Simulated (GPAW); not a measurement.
**HfS2 (P-3m1): refractive index against wavelength**

The refractive index of HfS2 (P-3m1) along x below the direct gap (1.96 eV on the mesh) is read from one computed spectrum, n = √(Re ε). x, y and z are the Cartesian axes of the input cell.

The structure is trigonal, space group P-3m1 (No. 164). Conventional cell: a = 3.640 Å, b = 3.640 Å, c = 6.056 Å, α = 90.00°, β = 90.00°, γ = 120.00°. Hf on site a has 6 S at 2.54 Å as nearest neighbours. S on site d is surrounded by 3 Hf at 2.54 Å.

Method: GPAW 26.7.0, PBE, RPA, k-mesh 10×10×5, local fields up to 60 eV, Lorentzian half width 0.1 eV.

Launch of the response step: `OMP_NUM_THREADS=1 python df.py`. The run took 87 s, its band step included, on 1 thread of Arm Neoverse V2 (shared host).

```
wavelength (nm)  photon energy E (eV)       n
           3000                 0.413  2.9698
           2000                 0.620  2.9955
           1550                 0.800  3.0283
           1310                 0.946       ?
           1064                 1.165  3.1341
```

In the single-oscillator model n² − 1 = E₀E_d/(E₀² − E²), so 1/(n² − 1) = E₀/E_d − E²/(E₀E_d) is linear in E².

Working, on the rows shown:

| x = E² (eV²) | y = 1/(n² − 1) |
| --- | --- |
| 0.170801 | 0.127882 |
| 0.384302 | 0.125423 |
| 0.639837 | 0.12239 |
| 1.35784 | 0.113345 |

Means: x̄ = 0.6382, ȳ = 0.12226. Σ(x − x̄)(y − ȳ) = -0.009846, Σ(x − x̄)² = 0.8008. Slope = -0.009846 / 0.8008 = -0.01229; intercept = ȳ − slope · x̄ = 0.13011. Turned back into n, the line misses the rows shown by at most 0.0017.

**Question.** Predict the last column of the withheld row from the fit.

**Answer.** At x = 0.89576 the line gives y = 0.11909, that is 3.0654. The run gave 3.0634, so the interpolation is off by 0.002, 1.2 % of the range in the table.

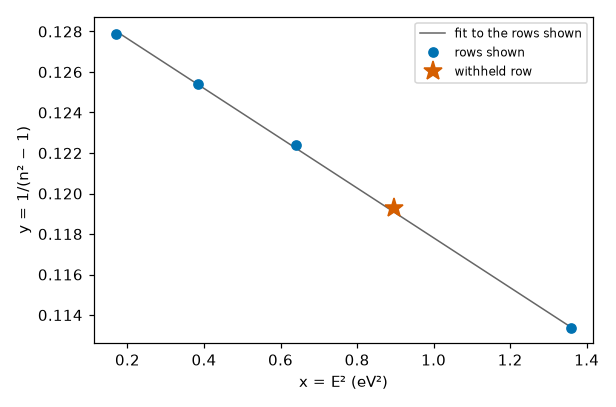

Refitted with all rows, the slope is -0.01225 and the intercept 0.13011. These give E₀ = √(intercept/−slope) = 3.26 eV and E_d = E₀/intercept = 25.0 eV; E₀ is 1.7 times the direct gap. The electronic limit at long wavelengths, without lattice vibrations, is n = √(1 + 1/intercept) = 2.947. Excitons are left out; PBE gaps are as a rule too small. The values come from a sum over the points of one k-mesh and carry its error, which grows as the direct gap shrinks. This version of GPAW has incomplete matrix elements in the optical limit, which can lower ε − 1 by up to a tenth where first-row anions or d states rule. Spin-orbit coupling is left out.

[Logs are printed without paths, hosts, clocks, repeated set-up lines and the standing remarks that a program may print on its own settings, such as how far it seeks lower states.]
